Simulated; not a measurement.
# MgBH (singlet): one geometry, many settings at scale of all distances = 1.286

What do other methods and options give for MgBH (singlet) at this geometry, and how long do they take?

Program: an electronic-structure code, Gaussian basis. Level of theory: the settings change from run to run. These are calculated values, not measurements.

19 further runs of the same task are left out: 4 for a known fault of the program, 12 that didn't finish, 3 set aside as unsound or not needed. Runs told in other sessions of the task aren't counted.

## 1. The geometry

The geometry derives from a PBE0/def2-TZVP stationary point (not a proven minimum). All distances are scaled together.

3 atoms, charge 0, spin multiplicity 1.

Atoms are counted from 1 here; the program's logs count them from 0.

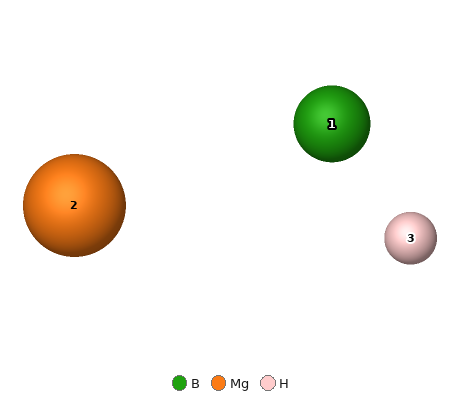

The geometry (boron green, magnesium orange, hydrogen pink); atoms are numbered from 1 in the order of the file.

## 2. CCSD/cc-pVDZ

Input file in.yaml:

```yaml
crystal:
  periodic: [false, false, false]
  atoms:
    - {symbol: B, position_ang: [0.000000, -0.244168, 2.045830]}
    - {symbol: Mg, position_ang: [0.000000, 0.058089, -1.020075]}
    - {symbol: H, position_ang: [0.000000, 1.218175, 2.654372]}
basis:
  gaussian: {orbitals: cc-pVDZ}
magnetization: {spin_polarized: false}
hamiltonian: {xc: {name: PBE0}}
correlation: {method: ccsd, electrons: all}
```

The run is started by

```console
dft run in.yaml --threads 1 --pin off --events-out ev --progress --plain --max-ram 2393MiB
```

Output, shortened:

```text
Functional definition: PBE0
  name "PBE0"
  cite "Adamo & Barone, J. Chem. Phys. 110, 6158 (1999) doi:10.1063/1.478522"
  cite "Perdew, Burke & Ernzerhof, Phys. Rev. Lett. 77, 3865 (1996) doi:10.1103/PhysRevLett.77.3865"
  parent pbe
[...]
341 factors; integrals over basis functions are off by at most 1.3e-3 eV
[...]
mean field -6127.90377661 eV, -225.1963101480 hartree, gradient 4.6e-6 eV, S^2 0.000000; 0 other end points of the search recorded, 0 dependent functions left out; unrestricted orbitals would lower it
reference -6114.30916363 eV, -224.6967173359 hartree; 9, 9 occupied and 28, 28 virtual orbitals, 341 factors
second order -2.84132121 eV of doubles, -0.17466431 eV of singles
cycle   1  -3.48835563 eV  change   -4.8e-1 eV  update   1.0e-1
[...]
cycle  11  -3.89622662 eV  change   -5.6e-6 eV  update   1.9e-5
Total energy: -6118.20539025 eV, -224.8399010231 hartree
```

Wall time 0.97 s (1 thread of Intel Xeon at 2.60GHz, shared host).

From the report: correlation -3.8962 eV; T1 0.014; largest double amplitude 0.15. The orbitals are Kohn-Sham ones, so correlation energy and T1 don't compare with those on Hartree-Fock orbitals.

## 3. MP2 on UHF/6-31G*

Input file in.yaml:

```yaml
crystal:
  periodic: [false, false, false]
  atoms:
    - {symbol: B, position_ang: [0.000000, -0.244168, 2.045830]}
    - {symbol: Mg, position_ang: [0.000000, 0.058089, -1.020075]}
    - {symbol: H, position_ang: [0.000000, 1.218175, 2.654372]}
basis:
  gaussian: {orbitals: "6-31G*", point_charges: [{charge: 1.00, position_ang: [4.170, -0.668, -0.223]}]}
magnetization: {spin_polarized: true, initial_magnetization: 0}
correlation: {method: mp2, electrons: valence}
scf: {lower_state_search: off}
```

Same command.

Output, shortened:

```text
Functional definition: HF
  name "HF"
  cite "Fock, Z. Phys. 61, 126 (1930) doi:10.1007/BF01340294"
  parent pbe
[...]
308 factors; integrals over basis functions are off by at most 1.1e-3 eV
[...]
mean field -6114.19860981 eV, -224.6926545579 hartree, gradient 3.4e-6 eV, S^2 0.000000; 0 other end points of the search recorded, 0 dependent functions left out
2 core orbitals not correlated: weight in the atoms' cores, before any rotation towards them, 1.000 or more for the frozen orbitals, at most 0.000 for the correlated occupied ones
reference -6114.19860981 eV, -224.6926545579 hartree; 7, 7 occupied and 27, 27 virtual orbitals, 308 factors
second order -2.45683470 eV of doubles, -0.00000000 eV of singles
Total energy: -6116.65544451 eV, -224.7829415678 hartree
Checks for a lower state left out: stability, starts, cluster_reference, orbital_swaps, neighbouring_geometries, increment
```

Wall time 0.21 s (1 thread of Intel Xeon at 2.60GHz, shared host).

From the report: ⟨S²⟩ of the determinant 0.000 (pure singlet: 0.00).

## 4. CCSDT(Q)/B on RHF/def2-mTZVP

Input file in.yaml:

```yaml
crystal:
  periodic: [false, false, false]
  atoms:
    - {symbol: B, position_ang: [0.000000, -0.244168, 2.045830]}
    - {symbol: Mg, position_ang: [0.000000, 0.058089, -1.020075]}
    - {symbol: H, position_ang: [0.000000, 1.218175, 2.654372]}
basis:
  gaussian: {orbitals: def2-mTZVP}
magnetization: {spin_polarized: false}
correlation: {method: ccsdt_q_b, electrons: outside_noble_gas}
```

Same command.

Output, shortened:

```text
Functional definition: HF
  name "HF"
  cite "Fock, Z. Phys. 61, 126 (1930) doi:10.1007/BF01340294"
  parent pbe
[...]
630 factors; integrals over basis functions are off by at most 2.0e-7 eV
[...]
mean field -6114.44610355 eV, -224.7017497849 hartree, gradient 1.7e-6 eV, S^2 0.000000; 1 other end points of the search recorded, 0 dependent functions left out; unrestricted orbitals would lower it
6 core orbitals not correlated: weight in the atoms' cores, before any rotation towards them, 1.000 or more for the frozen orbitals, at most 0.000 for the correlated occupied ones
reference -6114.44610355 eV, -224.7017497849 hartree; 3, 3 occupied and 27, 27 virtual orbitals, 630 factors
second order -2.10776438 eV of doubles, -0.00000000 eV of singles
cycle   1  -2.65800483 eV  change   -5.5e-1 eV  update   9.9e-2
[...]
cycle  19  -3.19468949 eV  change   -5.4e-7 eV  update   4.1e-7
perturbative correction -0.00161040 eV, -0.0000591809 hartree
Total energy: -6117.64240343 eV, -224.8192116391 hartree
```

It took 1.6 s on 1 thread of Intel Xeon at 2.60GHz, shared host.

From the report: correlation -3.1963 eV; T1 0.027; largest double amplitude 0.15.

## 5. CCSD(T) on RHF/x2c-TZVPPall

Changes to in.yaml since step 4:

```diff
@@ -7,4 +7,6 @@
 basis:
-  gaussian: {orbitals: def2-mTZVP}
+  gaussian: {orbitals: x2c-TZVPPall}
 magnetization: {spin_polarized: false}
-correlation: {method: ccsdt_q_b, electrons: outside_noble_gas}
+correlation: {method: ccsd_t, electrons: outside_noble_gas}
+accuracy: high
+scf: {lower_state_search: off}
```

Same command.

Output, shortened:

```text
Functional definition: HF
  name "HF"
  cite "Fock, Z. Phys. 61, 126 (1930) doi:10.1007/BF01340294"
  parent pbe
[...]
1222 factors; integrals over basis functions are off by at most 3.4e-9 eV
[...]
mean field -6123.10731270 eV, -225.0200433507 hartree, gradient 1.3e-8 eV, S^2 0.000000; 0 other end points of the search recorded, 0 dependent functions left out
6 core orbitals not correlated: weight in the atoms' cores, before any rotation towards them, 1.000 or more for the frozen orbitals, at most 0.000 for the correlated occupied ones
reference -6123.10731270 eV, -225.0200433507 hartree; 3, 3 occupied and 68, 68 virtual orbitals, 1222 factors
second order -2.85542506 eV of doubles, -0.00000000 eV of singles
cycle   1  -3.42638478 eV  change   -5.7e-1 eV  update   9.8e-2
[...]
cycle  32  -3.84400933 eV  change   6.8e-12 eV  update  5.1e-10
perturbative correction -0.13260496 eV, -0.0048731423 hartree
Total energy: -6127.08392699 eV, -225.1661812303 hartree
Relativity: scalar
Checks for a lower state left out: stability, starts, cluster_reference, orbital_swaps, neighbouring_geometries, increment
```

It took 2.2 s on 1 thread of Intel Xeon at 2.60GHz, shared host; peak memory 0.3 GiB.

From the report: correlation -3.9766 eV; T1 0.027; largest double amplitude 0.15.

## 6. CISD/cc-pVDZ

Input file in.yaml:

```yaml
crystal:
  periodic: [false, false, false]
  atoms:
    - {symbol: B, position_ang: [0.000000, -0.244168, 2.045830]}
    - {symbol: Mg, position_ang: [0.000000, 0.058089, -1.020075]}
    - {symbol: H, position_ang: [0.000000, 1.218175, 2.654372]}
basis:
  gaussian: {orbitals: cc-pVDZ}
correlation: {active_space: {ras: {orbitals: [7, 0, 28], electrons: 14, max_holes: 2, max_particles: 2}, fixed_orbitals: true}}
scf: {lower_state_search: light}
```

Same command.

Output:

```text
Functional definition: HF
  name "HF"
  cite "Fock, Z. Phys. 61, 126 (1930) doi:10.1007/BF01340294"
  parent pbe
  exchange = exact_x
  correlation = 0
341 factors; integrals over basis functions are off by at most 1.3e-3 eV
mean field evaluation 1: about -6114.0361 eV, gradient 7.8e0 eV
mean field evaluation 2: about -6114.0372 eV, gradient 7.8e0 eV
mean field evaluation 4: about -6114.5300 eV, gradient 9.6e-1 eV
mean field evaluation 8: about -6114.5415 eV, gradient 5.2e-4 eV
mean field evaluation 16: about -6108.6467 eV, gradient 1.4e0 eV
mean field evaluation 32: about -6108.6954 eV, gradient 2.4e-6 eV
mean field evaluation 64: about -6104.7943 eV, gradient 8.1e0 eV
mean field -6114.54146575 eV, -224.7052542811 hartree, gradient 2.4e-6 eV, S^2 0.000000; 4 other end points of the search recorded, 0 dependent functions left out
reference -6114.54146575 eV, -224.7052542811 hartree; 9, 9 occupied and 28, 28 virtual orbitals, 341 factors
state -6117.91711005 eV, -224.8293069210 hartree
Total energy: -6117.91711005 eV, -224.8293069210 hartree
```

Run time: 1.2 s. Hardware: 1 thread of Intel Xeon at 2.60GHz, shared host.

From the report: 28,967 determinants.

## 7. NEVPT4(SD)(4,5)/cc-pVDZ

Input file in.yaml:

```yaml
crystal:
  periodic: [false, false, false]
  atoms:
    - {symbol: B, position_ang: [0.000000, -0.244168, 2.045830]}
    - {symbol: Mg, position_ang: [0.000000, 0.058089, -1.020075]}
    - {symbol: H, position_ang: [0.000000, 1.218175, 2.654372]}
basis:
  gaussian: {orbitals: cc-pVDZ, point_charges: [{charge: -1.00, position_ang: [3.841, -0.456, 0.416]}]}
correlation: {method: fic_nevpt4_sd, electrons: outside_noble_gas, active_space: {window: {electrons: 4, orbitals: 5}, states: [{multiplicity: 1, weights: [0.5, 1, 1, 0.5]}, {multiplicity: 3, weights: [1]}]}}
scf: {lower_state_search: full}
```

Launched as before.

Output, shortened:

```text
Functional definition: HF
  name "HF"
  cite "Fock, Z. Phys. 61, 126 (1930) doi:10.1007/BF01340294"
  parent pbe
[...]
672 factors; integrals over basis functions are off by at most 2.1e-7 eV
[...]
mean field -6114.91509764 eV, -224.7189850000 hartree, gradient 3.2e-6 eV, S^2 0.000000; 3 other end points of the search recorded, 0 dependent functions left out; unrestricted orbitals would lower it
reference -6114.91509764 eV, -224.7189850000 hartree; 9, 9 occupied and 28, 28 virtual orbitals, 672 factors
state -6115.73123391 eV, -224.7489774548 hartree
state -6113.19964383 eV, -224.6559432351 hartree
state -6112.89318123 eV, -224.6446809423 hartree
state -6111.96309974 eV, -224.6105010780 hartree
state -6115.73123391 eV, -224.7489774548 hartree; corrected -6118.33147908 eV, -224.8445347020 hartree
state -6113.19964383 eV, -224.6559432351 hartree; corrected -6115.59129917 eV, -224.7438349478 hartree
state -6112.89318123 eV, -224.6446809423 hartree; corrected -6115.22188734 eV, -224.7302593136 hartree
state -6111.96309974 eV, -224.6105010780 hartree; corrected -6115.30207344 eV, -224.7332060983 hartree
state -6114.87760465 eV, -224.7176071580 hartree
state -6114.87760465 eV, -224.7176071580 hartree; corrected -6117.15214477 eV, -224.8011949656 hartree
Total energy: -6116.19552688 eV, -224.7660399068 hartree
```

Run time: 1.9 s. Hardware: 1 thread of Intel Xeon at 2.60GHz, shared host.

From the report: 100 determinants; active occupations (of the averaged states) 1.66, 1.11, 0.89, 0.23, 0.11.

## 8. HF/6-31G*

Input file in.yaml:

```yaml
crystal:
  periodic: [false, false, false]
  atoms:
    - {symbol: B, position_ang: [0.000000, -0.244168, 2.045830]}
    - {symbol: Mg, position_ang: [0.000000, 0.058089, -1.020075]}
    - {symbol: H, position_ang: [0.000000, 1.218175, 2.654372]}
basis:
  gaussian: {orbitals: "6-31G*"}
magnetization: {spin_polarized: false}
hamiltonian: {xc: hf}
output: {forces: true, orbitals: {seedname: orbitals}}
```

Same command.

Output, shortened:

```text
Functional definition: HF
  name "HF"
  cite "Fock, Z. Phys. 61, 126 (1930) doi:10.1007/BF01340294"
  parent pbe
[...]
308 factors; integrals over basis functions are off by at most 1.1e-3 eV
[...]
mean field -6113.98622218 eV, -224.6848494564 hartree, gradient 1.5e-5 eV, S^2 0.000000; 0 other end points of the search recorded, 0 dependent functions left out
[...]
reference -6113.98622218 eV, -224.6848494564 hartree; 9, 9 occupied and 27, 27 virtual orbitals, 308 factors
Total energy: -6113.98622218 eV, -224.6848494564 hartree
Atom 0 at     0.000000    -0.244168     2.045830 Å, force     0.000000     3.083994     1.371112 eV/Å
Atom 1 at     0.000000     0.058089    -1.020075 Å, force     0.000000     0.027584    -0.023220 eV/Å
Atom 2 at     0.000000     1.218175     2.654372 Å, force    -0.000000    -3.111578    -1.347891 eV/Å
Dipole moment:    -0.000000    -0.067343    -0.034170 e Å
```

It took 0.27 s on 1 thread of Intel Xeon at 2.60GHz, shared host.

## 9. MP2 on RHF/cc-pVDZ

Changes to in.yaml since step 8:

```diff
@@ -7,5 +7,4 @@
 basis:
-  gaussian: {orbitals: "6-31G*"}
+  gaussian: {orbitals: cc-pVDZ}
 magnetization: {spin_polarized: false}
-hamiltonian: {xc: hf}
-output: {forces: true, orbitals: {seedname: orbitals}}
+correlation: {method: mp2, electrons: valence}
```

Launched as before.

Output, shortened:

```text
Functional definition: HF
  name "HF"
  cite "Fock, Z. Phys. 61, 126 (1930) doi:10.1007/BF01340294"
  parent pbe
[...]
341 factors; integrals over basis functions are off by at most 1.3e-3 eV
[...]
mean field -6114.54146575 eV, -224.7052542811 hartree, gradient 2.4e-6 eV, S^2 0.000000; 4 other end points of the search recorded, 0 dependent functions left out; unrestricted orbitals would lower it
2 core orbitals not correlated: weight in the atoms' cores, before any rotation towards them, 1.000 or more for the frozen orbitals, at most 0.000 for the correlated occupied ones
reference -6114.54146575 eV, -224.7052542811 hartree; 7, 7 occupied and 28, 28 virtual orbitals, 341 factors
second order -2.60015536 eV of doubles, -0.00000000 eV of singles
Total energy: -6117.14162111 eV, -224.8008082282 hartree
```

Wall time 0.39 s (1 thread of Intel Xeon at 2.60GHz, shared host).

## 10. NEVPT4(SD)(2,6)/6-31G

Changes to in.yaml since step 9:

```diff
@@ -7,4 +7,3 @@
 basis:
-  gaussian: {orbitals: cc-pVDZ}
-magnetization: {spin_polarized: false}
-correlation: {method: mp2, electrons: valence}
+  gaussian: {orbitals: 6-31G}
+correlation: {method: fic_nevpt4_sd, electrons: outside_noble_gas, active_space: {window: {electrons: 2, orbitals: 6}}}
```

The command is unchanged.

Output, shortened:

```text
Functional definition: HF
  name "HF"
  cite "Fock, Z. Phys. 61, 126 (1930) doi:10.1007/BF01340294"
  parent pbe
[...]
290 factors; integrals over basis functions are off by at most 3.1e-4 eV
[...]
mean field -6113.79616350 eV, -224.6778649288 hartree, gradient 3.5e-6 eV, S^2 0.000000; 8 other end points of the search recorded, 0 dependent functions left out; unrestricted orbitals would lower it
reference -6113.79616350 eV, -224.6778649288 hartree; 9, 9 occupied and 15, 15 virtual orbitals, 290 factors
state -6114.79871855 eV, -224.7147081474 hartree
state -6114.79871855 eV, -224.7147081474 hartree; corrected -6116.47205384 eV, -224.7762020849 hartree
state -6114.65461582 eV, -224.7094124697 hartree
state -6114.65461582 eV, -224.7094124697 hartree; corrected -6116.50709588 eV, -224.7774898560 hartree
state -6114.65461582 eV, -224.7094124697 hartree; corrected -6116.50709588 eV, -224.7774898560 hartree
the orbitals are reached from a further start. From the first start the search ends at -6114.79782901 eV, -224.7146754574 hartree
WARN: the results are in doubt because another end's mean lies 0.144 eV lower, and its corrected mean 0.035 eV higher
Total energy: -6116.50709588 eV, -224.7774898560 hartree
In doubt: another end's mean lies 0.144 eV lower, and its corrected mean 0.035 eV higher
```

It took 2.8 s on 1 thread of Intel Xeon at 2.60GHz, shared host.

From the report: 26 determinants; active occupations 1.85, 0.06, 0.05, 0.04, 0.00, 0.00. The program marks this result as in doubt; its last lines say why.

## 11. All runs side by side

 † marks a result that the program doubts.

```
                                                                  level         correlated  functions  energy (eV)    time
                                        CCSD/cc-pVDZ (on PBE0 orbitals)                all         37   -6118.2054  0.97 s
                              MP2 on UHF/6-31G* (beside a point charge)            valence         36   -6116.6554  0.21 s
                                           CCSDT(Q)/B on RHF/def2-mTZVP  outside noble gas         36   -6117.6424   1.6 s
                                            CCSD(T) on RHF/x2c-TZVPPall  outside noble gas         77   -6127.0839   2.2 s
                                                           CISD/cc-pVDZ            valence         37   -6117.9171   1.2 s
NEVPT4(SD)(4,5)/cc-pVDZ (mean of several states, beside a point charge)  outside noble gas         37   -6116.1955   1.9 s
                                                              HF/6-31G*                            36   -6113.9862  0.27 s
                                                     MP2 on RHF/cc-pVDZ            valence         37   -6117.1416  0.39 s
                                                NEVPT4(SD)(2,6)/6-31G †  outside noble gas         24   -6116.5071   2.8 s
```

## 12. Summary of results

```
quantity                                              value
    runs                                                  9
quickest  MP2 on UHF/6-31G* (beside a point charge), 0.21 s
 slowest                     NEVPT4(SD)(2,6)/6-31G †, 2.8 s
```

What this shows: Total energies in different bases, with other cores or another treatment of relativity can't be set against each other. NEVPT4(SD)(2,6)/6-31G † took 13 times as long as MP2 on UHF/6-31G* (beside a point charge); the jobs differ in more than the method.
